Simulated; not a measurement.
# C₂H₆FNZn: one molecule under many settings

How do the results and run time of C₂H₆FNZn respond when the settings are drawn wide?

Program: an electronic-structure code, Gaussian basis. Level of theory: the settings change from run to run. These are calculated values, not measurements.

## 1. The molecule

An earlier PBE0-D4 in a triple-zeta def2 set relaxation fixed the geometry.

SMILES `C[N](C)[Zn][F]`, 11 atoms, charge 0, spin multiplicity 1.

Atoms are counted from 1 here; the program's logs count them from 0.

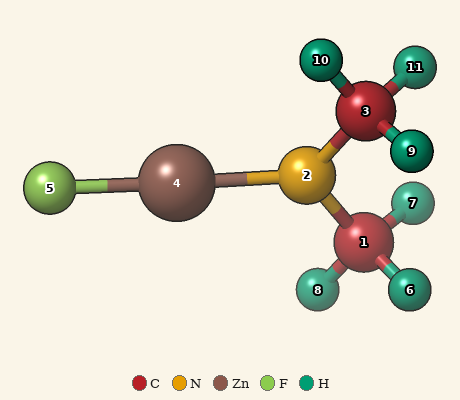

The structure; carbon red, nitrogen amber, zinc brown, fluorine green, hydrogen teal; atoms are numbered from 1 in the order of the file.

## 2. HSE06/def2-TZVPD

Set apart from the defaults: a grid of angular degree 47.

File in.yaml:

```yaml
crystal:
  periodic: [false, false, false]
  atoms:
    - {symbol: C, position_ang: [-1.136718, -0.536641, 0.425656]}
    - {symbol: N, position_ang: [-0.018868, 0.152386, -0.161788]}
    - {symbol: C, position_ang: [1.237117, -0.496565, 0.104289]}
    - {symbol: Zn, position_ang: [-0.149959, 1.767621, -0.928625]}
    - {symbol: F, position_ang: [-0.282931, 3.318568, -1.717297]}
    - {symbol: H, position_ang: [-1.054978, -0.604929, 1.522511]}
    - {symbol: H, position_ang: [-1.214864, -1.566846, 0.044485]}
    - {symbol: H, position_ang: [-2.081417, -0.036338, 0.199513]}
    - {symbol: H, position_ang: [1.452182, -0.562603, 1.183096]}
    - {symbol: H, position_ang: [2.070598, 0.033761, -0.362578]}
    - {symbol: H, position_ang: [1.245238, -1.525313, -0.288562]}
basis:
  gaussian: {orbitals: def2-TZVPD, final_grid: {core_spheres: 20, valence_spheres: 16, degree: 47}}
hamiltonian: {xc: {name: HSE06}}
```

On the command line:

```
dft run in.yaml --threads 4 --pin off --events-out ev --progress --plain --max-ram 11315MiB
```

The log of the run:

```text
Functional definition: HSE06
  name "HSE06"
  cite "Heyd, Scuseria & Ernzerhof, J. Chem. Phys. 118, 8207 (2003) doi:10.1063/1.1564060"
  cite "Krukau, Vydrov, Izmaylov & Scuseria, J. Chem. Phys. 125, 224106 (2006) doi:10.1063/1.2404663"
  cite "Heyd & Scuseria, J. Chem. Phys. 120, 7274 (2004) doi:10.1063/1.1668634"
  cite "Ernzerhof & Perdew, J. Chem. Phys. 109, 3313 (1998) doi:10.1063/1.476928"
  cite "Perdew, Burke & Ernzerhof, Phys. Rev. Lett. 77, 3865 (1996) doi:10.1103/PhysRevLett.77.3865"
  parent pbe
  parameter a = 0.25
  parameter omega = 0.11/bohr
  # The whole range is PBE's own exchange, as in plane waves. The composition of these papers is wPBEh.
  exchange = pbe_x - a*pbe_x_sr(omega) + a*exact_x_sr(omega)
  correlation = pbe_c
1567 factors; their error is unknown
161 factors; integrals over basis functions are off by at most 1.7e-5 eV
mean field evaluation 1: about -54773.4082 eV, gradient 8.7e1 eV
mean field evaluation 2: about -54720.4625 eV, gradient 1.8e2 eV
mean field evaluation 4: about -54787.2430 eV, gradient 1.5e1 eV
mean field evaluation 8: about -54787.5943 eV, gradient 2.4e-1 eV
mean field evaluation 16: about -54787.6843 eV, gradient 1.8e-4 eV
mean field -54787.68433005 eV, -2013.4102627029 hartree, gradient 3.6e-5 eV, S^2 0.000000; 0 other end points of the search recorded, 0 dependent functions left out
reference -54787.68438654 eV, -2013.4102647789 hartree; 32, 32 occupied and 224, 224 virtual orbitals, 1567 factors
Total energy: -54787.68438654 eV, -2013.4102647789 hartree
```

Run time: 8 s. Hardware: 4 threads of Arm Neoverse V1, shared host; peak memory 0.66 GiB.

## 3. RPBE/x2c-TZVPPall

This run has D3(BJ) with three-body dispersion, high accuracy.

in.yaml: that of step 2 with these lines changed.

```diff
@@ -15,3 +15,5 @@
 basis:
-  gaussian: {orbitals: def2-TZVPD, final_grid: {core_spheres: 20, valence_spheres: 16, degree: 47}}
-hamiltonian: {xc: {name: HSE06}}
+  gaussian: {orbitals: x2c-TZVPPall}
+hamiltonian: {xc: {name: RPBE}, dispersion: d3bjatm}
+accuracy: high
+output: {forces: true}
```

The command is unchanged.

The log of the run (excerpt; [...] marks lines left out):

```text
Functional definition: RPBE
  name "RPBE"
  cite "Hammer, Hansen & Nørskov, Phys. Rev. B 59, 7413 (1999) doi:10.1103/PhysRevB.59.7413"
  cite "Perdew, Burke & Ernzerhof, Phys. Rev. Lett. 77, 3865 (1996) doi:10.1103/PhysRevLett.77.3865"
[...]
4787 factors; integrals over basis functions are off by at most 3.2e-8 eV
[...]
mean field -55254.09420008 eV, -2030.5505092829 hartree, gradient 8.3e-8 eV, S^2 0.000000; 0 other end points of the search recorded, 0 dependent functions left out
[...]
reference -55254.09420487 eV, -2030.5505094587 hartree; 32, 32 occupied and 240, 240 virtual orbitals, 4787 factors
Total energy: -55255.15347389 eV, -2030.5894368774 hartree
Relativity: scalar
Atom 0 at    -1.136718    -0.536641     0.425656 Å, force    -0.212523     0.024889     0.046477 eV/Å
Atom 1 at    -0.018868     0.152386    -0.161788 Å, force    -0.039408     0.251077    -0.259478 eV/Å
Atom 2 at     1.237117    -0.496565     0.104289 Å, force     0.216337     0.032146    -0.011533 eV/Å
Atom 3 at    -0.149959     1.767621    -0.928625 Å, force     0.032365    -0.315682     0.199699 eV/Å
Atom 4 at    -0.282931     3.318568    -1.717297 Å, force    -0.021351     0.235201    -0.128393 eV/Å
Atom 5 at    -1.054978    -0.604929     1.522511 Å, force     0.027517    -0.017734     0.242773 eV/Å
Atom 6 at    -1.214864    -1.566846     0.044485 Å, force     0.004670    -0.222201    -0.086644 eV/Å
Atom 7 at    -2.081417    -0.036338     0.199513 Å, force    -0.164414     0.123691    -0.059931 eV/Å
Atom 8 at     1.452182    -0.562603     1.183096 Å, force     0.038600    -0.017553     0.241236 eV/Å
Atom 9 at     2.070598     0.033761    -0.362578 Å, force     0.138365     0.128785    -0.100922 eV/Å
Atom 10 at     1.245238    -1.525313    -0.288562 Å, force    -0.020159    -0.222620    -0.083284 eV/Å
Dipole moment:     0.037624    -0.412765     0.226407 e Å
```

Wall time 25 s (4 threads of Arm Neoverse V1, shared host); peak memory 1.9 GiB.

Largest force 0.375 eV/Å, dipole 2.27 D.

## 4. r2SCAN0/def2-TZVPP

This run has D3(BJ) dispersion, the search for lower states set to full.

in.yaml: that of step 3 with these lines changed.

```diff
@@ -15,5 +15,5 @@
 basis:
-  gaussian: {orbitals: x2c-TZVPPall}
-hamiltonian: {xc: {name: RPBE}, dispersion: d3bjatm}
-accuracy: high
+  gaussian: {orbitals: def2-TZVPP}
+hamiltonian: {xc: {name: r2SCAN0}, dispersion: d3bj}
+scf: {lower_state_search: full}
 output: {forces: true}
```

The command is unchanged.

The log of the run (excerpt; [...] marks lines left out):

```text
Warning: the engine holds no damping parameters fitted to this dispersion correction and functional, so the run takes those fitted to r2scan0 beside the three-body term, which d3bj leaves out (hamiltonian.dispersion, under Limitations)
Functional definition: r2SCAN0
  name "r2SCAN0"
  cite "Bursch, Neugebauer, Ehlert & Grimme, J. Chem. Phys. 156, 134105 (2022) doi:10.1063/5.0086040"
  cite "Furness, Kaplan, Ning, Perdew & Sun, J. Phys. Chem. Lett. 11, 8208 (2020) doi:10.1021/acs.jpclett.0c02405"
  cite "Furness, Kaplan, Ning, Perdew & Sun, J. Phys. Chem. Lett. 11, 9248 (2020) doi:10.1021/acs.jpclett.0c03077"
  parent r2scan
[...]
1609 factors; their error is unknown
[...]
mean field -54796.32258796 eV, -2013.7277128260 hartree, gradient 2.1e-5 eV, S^2 0.000000; 2 other end points of the search recorded, 0 dependent functions left out
[...]
reference -54796.32260118 eV, -2013.7277133120 hartree; 32, 32 occupied and 240, 240 virtual orbitals, 1609 factors
Total energy: -54796.38910473 eV, -2013.7301572724 hartree
Atom 0 at    -1.136718    -0.536641     0.425656 Å, force    -0.082031    -0.080238     0.055612 eV/Å
Atom 1 at    -0.018868     0.152386    -0.161788 Å, force    -0.005233     0.092174    -0.026851 eV/Å
Atom 2 at     1.237117    -0.496565     0.104289 Å, force     0.096529    -0.077206     0.031489 eV/Å
Atom 3 at    -0.149959     1.767621    -0.928625 Å, force    -0.010569     0.110418    -0.064260 eV/Å
Atom 4 at    -0.282931     3.318568    -1.717297 Å, force     0.022517    -0.261062     0.133710 eV/Å
Atom 5 at    -1.054978    -0.604929     1.522511 Å, force    -0.003797     0.015128    -0.179352 eV/Å
Atom 6 at    -1.214864    -1.566846     0.044485 Å, force     0.019920     0.168079     0.058425 eV/Å
Atom 7 at    -2.081417    -0.036338     0.199513 Å, force     0.155923    -0.072154     0.031369 eV/Å
Atom 8 at     1.452182    -0.562603     1.183096 Å, force    -0.044525     0.014434    -0.173875 eV/Å
Atom 9 at     2.070598     0.033761    -0.362578 Å, force    -0.139506    -0.077161     0.071361 eV/Å
Atom 10 at     1.245238    -1.525313    -0.288562 Å, force    -0.009228     0.167587     0.062371 eV/Å
Dipole moment:     0.042080    -0.450672     0.254588 e Å
```

Wall time 19 s (4 threads of Arm Neoverse V1, shared host); peak memory 0.95 GiB.

Largest force 0.294 eV/Å, dipole 2.49 D.

## 5. HF/cc-pVDZ

Options: multiplicity 3, restricted open-shell orbitals.

in.yaml: that of step 4 with these lines changed.

```diff
@@ -15,5 +15,4 @@
 basis:
-  gaussian: {orbitals: def2-TZVPP}
-hamiltonian: {xc: {name: r2SCAN0}, dispersion: d3bj}
-scf: {lower_state_search: full}
-output: {forces: true}
+  gaussian: {orbitals: cc-pVDZ}
+magnetization: {spin_polarized: false, initial_magnetization: 2}
+hamiltonian: {xc: {name: HF}}
```

Launched as before.

The log of the run (excerpt; [...] marks lines left out):

```text
Functional definition: HF
  name "HF"
  cite "Fock, Z. Phys. 61, 126 (1930) doi:10.1007/BF01340294"
  parent pbe
[...]
1263 factors; integrals over basis functions are off by at most 1.3e-3 eV
[...]
mean field -54718.46483114 eV, -2010.8664930369 hartree, gradient 4.3e-5 eV, S^2 2.000000; 0 other end points of the search recorded, 0 dependent functions left out
reference -54718.46483114 eV, -2010.8664930369 hartree; 33, 31 occupied and 96, 98 virtual orbitals, 1263 factors
Total energy: -54718.46483114 eV, -2010.8664930369 hartree
```

It took 6 s on 4 threads of Arm Neoverse V1, shared host; peak memory 0.48 GiB.

## 6. SVWN5/x2c-TZVPPall

Options: density fitting with def2-universal-jkfit, a point charge of 0.50 e beside it, the search for lower states set to light.

in.yaml: that of step 5 with these lines changed.

```diff
@@ -15,4 +15,5 @@
 basis:
-  gaussian: {orbitals: cc-pVDZ}
-magnetization: {spin_polarized: false, initial_magnetization: 2}
-hamiltonian: {xc: {name: HF}}
+  gaussian: {orbitals: x2c-TZVPPall, fitting: {mean_field: def2-universal-jkfit}, point_charges: [{charge: 0.50, position_ang: [5.324, -0.093, 0.682]}]}
+hamiltonian: {xc: {name: SVWN5}}
+scf: {lower_state_search: light}
+output: {forces: true}
```

The command is unchanged.

The log of the run (excerpt; [...] marks lines left out):

```text
Functional definition: SVWN5
  name "SVWN5"
  cite "Dirac, Proc. Camb. Phil. Soc. 26, 376 (1930) doi:10.1017/S0305004100016108"
  cite "Slater, Phys. Rev. 81, 385 (1951) doi:10.1103/PhysRev.81.385"
  cite "Vosko, Wilk & Nusair, Can. J. Phys. 58, 1200 (1980) doi:10.1139/p80-159"
[...]
676 factors; integrals over basis functions are off by at most 1.7e0 eV
[...]
mean field -55124.21033286 eV, -2025.7773652008 hartree, gradient 4.6e-5 eV, S^2 0.000000; 0 other end points of the search recorded, 0 dependent functions left out
[...]
reference -55124.21037842 eV, -2025.7773668751 hartree; 32, 32 occupied and 240, 240 virtual orbitals, 676 factors
Total energy: -55124.21037842 eV, -2025.7773668751 hartree
Relativity: scalar
Atom 0 at    -1.136718    -0.536641     0.425656 Å, force     0.352405     0.319632    -0.212616 eV/Å
Atom 1 at    -0.018868     0.152386    -0.161788 Å, force     0.171080     0.385282    -0.195750 eV/Å
Atom 2 at     1.237117    -0.496565     0.104289 Å, force    -0.581905     0.359276    -0.147970 eV/Å
Atom 3 at    -0.149959     1.767621    -0.928625 Å, force    -0.093821     0.077380    -0.046112 eV/Å
Atom 4 at    -0.282931     3.318568    -1.717297 Å, force     0.114215    -0.890292     0.449772 eV/Å
Atom 5 at    -1.054978    -0.604929     1.522511 Å, force     0.045298     0.001816     0.272138 eV/Å
Atom 6 at    -1.214864    -1.566846     0.044485 Å, force     0.016549    -0.241071    -0.125133 eV/Å
Atom 7 at    -2.081417    -0.036338     0.199513 Å, force    -0.201202     0.116227    -0.058197 eV/Å
Atom 8 at     1.452182    -0.562603     1.183096 Å, force     0.015154    -0.035250     0.358087 eV/Å
Atom 9 at     2.070598     0.033761    -0.362578 Å, force     0.192842     0.188402    -0.195618 eV/Å
Atom 10 at     1.245238    -1.525313    -0.288562 Å, force    -0.035565    -0.279723    -0.104391 eV/Å
Dipole moment:    -0.102198    -0.444504     0.231299 e Å
```

Wall time 2.5 s (4 threads of Arm Neoverse V1, shared host); peak memory 0.39 GiB.

Largest force 1.004 eV/Å, dipole 2.46 D.

## 7. rPW86-PBE/def2-SVP

This run has density fitting with def2-universal-jkfit, D3(BJ) with three-body dispersion, high accuracy.

in.yaml: that of step 6 with these lines changed.

```diff
@@ -15,5 +15,5 @@
 basis:
-  gaussian: {orbitals: x2c-TZVPPall, fitting: {mean_field: def2-universal-jkfit}, point_charges: [{charge: 0.50, position_ang: [5.324, -0.093, 0.682]}]}
-hamiltonian: {xc: {name: SVWN5}}
-scf: {lower_state_search: light}
+  gaussian: {orbitals: def2-SVP, fitting: {mean_field: def2-universal-jkfit}}
+hamiltonian: {xc: {name: rPW86-PBE}, dispersion: d3bjatm}
+accuracy: high
 output: {forces: true}
```

Launched as before.

The log of the run (excerpt; [...] marks lines left out):

```text
Functional definition: rPW86-PBE
  name "rPW86-PBE"
  cite "Murray, Lee & Langreth, J. Chem. Theory Comput. 5, 2754 (2009) doi:10.1021/ct900365q"
  cite "Perdew, Burke & Ernzerhof, Phys. Rev. Lett. 77, 3865 (1996) doi:10.1103/PhysRevLett.77.3865"
  parent pbe
[...]
676 factors; integrals over basis functions are off by at most 2.4e-1 eV
[...]
mean field -54820.58593294 eV, -2014.6193743078 hartree, gradient 1.1e-8 eV, S^2 0.000000; 0 other end points of the search recorded, 0 dependent functions left out
[...]
reference -54820.58594904 eV, -2014.6193748993 hartree; 32, 32 occupied and 85, 85 virtual orbitals, 676 factors
Total energy: -54820.79468399 eV, -2014.6270457673 hartree
Atom 0 at    -1.136718    -0.536641     0.425656 Å, force     0.079464     0.198998    -0.119377 eV/Å
Atom 1 at    -0.018868     0.152386    -0.161788 Å, force    -0.012863    -0.051647    -0.101153 eV/Å
Atom 2 at     1.237117    -0.496565     0.104289 Å, force    -0.114834     0.195732    -0.093022 eV/Å
Atom 3 at    -0.149959     1.767621    -0.928625 Å, force    -0.012716     0.233866    -0.064764 eV/Å
Atom 4 at    -0.282931     3.318568    -1.717297 Å, force    -0.017108     0.177908    -0.104199 eV/Å
Atom 5 at    -1.054978    -0.604929     1.522511 Å, force    -0.015990    -0.086192     0.540480 eV/Å
Atom 6 at    -1.214864    -1.566846     0.044485 Å, force    -0.079513    -0.511741    -0.130578 eV/Å
Atom 7 at    -2.081417    -0.036338     0.199513 Å, force    -0.448212     0.210678    -0.089733 eV/Å
Atom 8 at     1.452182    -0.562603     1.183096 Å, force     0.161919    -0.083194     0.516356 eV/Å
Atom 9 at     2.070598     0.033761    -0.362578 Å, force     0.400985     0.224998    -0.204696 eV/Å
Atom 10 at     1.245238    -1.525313    -0.288562 Å, force     0.058867    -0.509406    -0.149313 eV/Å
Dipole moment:     0.032465    -0.350417     0.196073 e Å
```

Run time: 9 s. Hardware: 4 threads of Arm Neoverse V1, shared host; peak memory 0.38 GiB.

Largest force 0.548 eV/Å, dipole 1.93 D.

## 8. PBE0/ANO-RCC-VTZP

Set apart from the defaults: high accuracy.

in.yaml: that of step 7 with these lines changed.

```diff
@@ -15,4 +15,4 @@
 basis:
-  gaussian: {orbitals: def2-SVP, fitting: {mean_field: def2-universal-jkfit}}
-hamiltonian: {xc: {name: rPW86-PBE}, dispersion: d3bjatm}
+  gaussian: {orbitals: ANO-RCC-VTZP}
+hamiltonian: {xc: {name: PBE0}}
 accuracy: high
```

Launched as before.

The log of the run (excerpt; [...] marks lines left out):

```text
Functional definition: PBE0
  name "PBE0"
  cite "Adamo & Barone, J. Chem. Phys. 110, 6158 (1999) doi:10.1063/1.478522"
  cite "Perdew, Burke & Ernzerhof, Phys. Rev. Lett. 77, 3865 (1996) doi:10.1103/PhysRevLett.77.3865"
  parent pbe
[...]
5109 factors; integrals over basis functions are off by at most 4.3e-9 eV
[...]
mean field -55242.18401990 eV, -2030.1128182340 hartree, gradient 3.2e-8 eV, S^2 0.000000; 0 other end points of the search recorded, 0 dependent functions left out
[...]
reference -55242.18402532 eV, -2030.1128184333 hartree; 32, 32 occupied and 231, 231 virtual orbitals, 5109 factors
Total energy: -55242.18402532 eV, -2030.1128184333 hartree
Relativity: scalar
Atom 0 at    -1.136718    -0.536641     0.425656 Å, force    -0.082399    -0.013010     0.028887 eV/Å
Atom 1 at    -0.018868     0.152386    -0.161788 Å, force    -0.022595     0.221195    -0.138991 eV/Å
Atom 2 at     1.237117    -0.496565     0.104289 Å, force     0.087552    -0.010124     0.005929 eV/Å
Atom 3 at    -0.149959     1.767621    -0.928625 Å, force    -0.006216     0.084131    -0.035390 eV/Å
Atom 4 at    -0.282931     3.318568    -1.717297 Å, force     0.027970    -0.330656     0.165305 eV/Å
Atom 5 at    -1.054978    -0.604929     1.522511 Å, force    -0.001756     0.006982    -0.033470 eV/Å
Atom 6 at    -1.214864    -1.566846     0.044485 Å, force     0.006162     0.037498     0.007240 eV/Å
Atom 7 at    -2.081417    -0.036338     0.199513 Å, force     0.028580    -0.019642     0.008621 eV/Å
Atom 8 at     1.452182    -0.562603     1.183096 Å, force    -0.007444     0.006880    -0.032737 eV/Å
Atom 9 at     2.070598     0.033761    -0.362578 Å, force    -0.024604    -0.020559     0.015819 eV/Å
Atom 10 at     1.245238    -1.525313    -0.288562 Å, force    -0.005250     0.037305     0.008785 eV/Å
Dipole moment:     0.043128    -0.466396     0.260365 e Å
```

Wall time 5.7 min (4 threads of Arm Neoverse V1, shared host); peak memory 2.9 GiB.

Largest force 0.371 eV/Å, dipole 2.57 D.

## 9. B2GP-PLYP/def2-TZVPP

in.yaml: that of step 8 with these lines changed.

```diff
@@ -15,5 +15,4 @@
 basis:
-  gaussian: {orbitals: ANO-RCC-VTZP}
-hamiltonian: {xc: {name: PBE0}}
-accuracy: high
+  gaussian: {orbitals: def2-TZVPP}
+hamiltonian: {xc: {name: B2GP-PLYP}}
 output: {forces: true}
```

Launched as before.

The log of the run (excerpt; [...] marks lines left out):

```text
Functional definition: B2GP-PLYP
  name "B2GP-PLYP"
  cite "Karton, Tarnopolsky, Lamère, Schatz & Martin, J. Phys. Chem. A 112, 12868 (2008) doi:10.1021/jp801805p"
  cite "Becke, Phys. Rev. A 38, 3098 (1988) doi:10.1103/PhysRevA.38.3098"
  cite "Lee, Yang & Parr, Phys. Rev. B 37, 785 (1988) doi:10.1103/PhysRevB.37.785"
[...]
1695 factors; integrals over basis functions are off by at most 1.1e-3 eV
[...]
mean field -54770.65314719 eV, -2012.7843782772 hartree, gradient 2.6e-6 eV, S^2 0.000000; 0 other end points of the search recorded, 0 dependent functions left out
9 core orbitals not correlated: weight in the atoms' cores, before any rotation towards them, 1.000 or more for the frozen orbitals, at most 0.000 for the correlated occupied ones
reference -54770.65329064 eV, -2012.7843835487 hartree; 23, 23 occupied and 240, 240 virtual orbitals, 1695 factors
[...]
Atom 1 at    -0.018868     0.152386    -0.161788 Å, force    -0.018533     0.212077    -0.110135 eV/Å
Atom 2 at     1.237117    -0.496565     0.104289 Å, force     0.340287    -0.207519     0.076692 eV/Å
Atom 3 at    -0.149959     1.767621    -0.928625 Å, force    -0.002370     0.015840    -0.015520 eV/Å
Atom 4 at    -0.282931     3.318568    -1.717297 Å, force     0.000343    -0.002631     0.002168 eV/Å
Atom 5 at    -1.054978    -0.604929     1.522511 Å, force    -0.002105     0.011546    -0.174742 eV/Å
Atom 6 at    -1.214864    -1.566846     0.044485 Å, force     0.021665     0.161800     0.060650 eV/Å
Atom 7 at    -2.081417    -0.036338     0.199513 Å, force     0.145718    -0.070087     0.032138 eV/Å
Atom 8 at     1.452182    -0.562603     1.183096 Å, force    -0.044811     0.010819    -0.168998 eV/Å
Atom 9 at     2.070598     0.033761    -0.362578 Å, force    -0.129538    -0.074753     0.069399 eV/Å
Atom 10 at     1.245238    -1.525313    -0.288562 Å, force    -0.010110     0.161264     0.064951 eV/Å
Dipole moment:     0.042236    -0.450839     0.255718 e Å
```

It took 27 s on 4 threads of Arm Neoverse V1, shared host; peak memory 0.97 GiB.

Largest force 0.406 eV/Å, dipole 2.50 D.

## 10. The runs in one table

```tsv
level	charge	multiplicity	geometry	functions	energy (eV)	time
HSE06/def2-TZVPD	0	1	relaxed	256	-54787.684	8 s
RPBE/x2c-TZVPPall	0	1	relaxed	272	-55255.153	25 s
r2SCAN0/def2-TZVPP	0	1	relaxed	272	-54796.389	19 s
HF/cc-pVDZ	0	3	relaxed	129	-54718.465	6 s
SVWN5/x2c-TZVPPall	0	1	relaxed, point charge	272	-55124.210	2.5 s
rPW86-PBE/def2-SVP	0	1	relaxed	117	-54820.795	9 s
PBE0/ANO-RCC-VTZP	0	1	relaxed	263	-55242.184	5.7 min
B2GP-PLYP/def2-TZVPP	0	1	relaxed	272	-54788.909	27 s
```

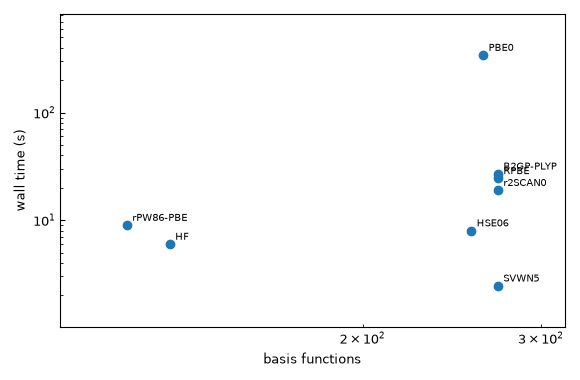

Wall time against the number of basis functions (shared host).

## 11. Results

```
                                         quantity                       value
                                             runs                           8
                                         quickest   SVWN5/x2c-TZVPPall, 2.5 s
                                          slowest  PBE0/ANO-RCC-VTZP, 5.7 min
spread of total energies, same state and geometry                    467.5 eV
                  dipole, same state and geometry              1.93 to 2.57 D
```

What this shows: PBE0/ANO-RCC-VTZP took 139 times as long as SVWN5/x2c-TZVPPall. The jobs differ in tasks and options as well as level. The totals spread over 467 eV; they can't be compared across methods or bases. Some of these runs are scalar-relativistic and others not, which shifts the totals of all-electron atoms past neon by several eV an atom and more; core potentials, where a basis has them, take the core out of the total altogether. At the PBE0-D4/def2-TZVP geometry and in the same state, the sound runs without point charges leave forces up to 0.55 eV/Å (rPW86-PBE/def2-SVP). At that geometry and state the dipole changes by 33 % between the lowest and highest value.
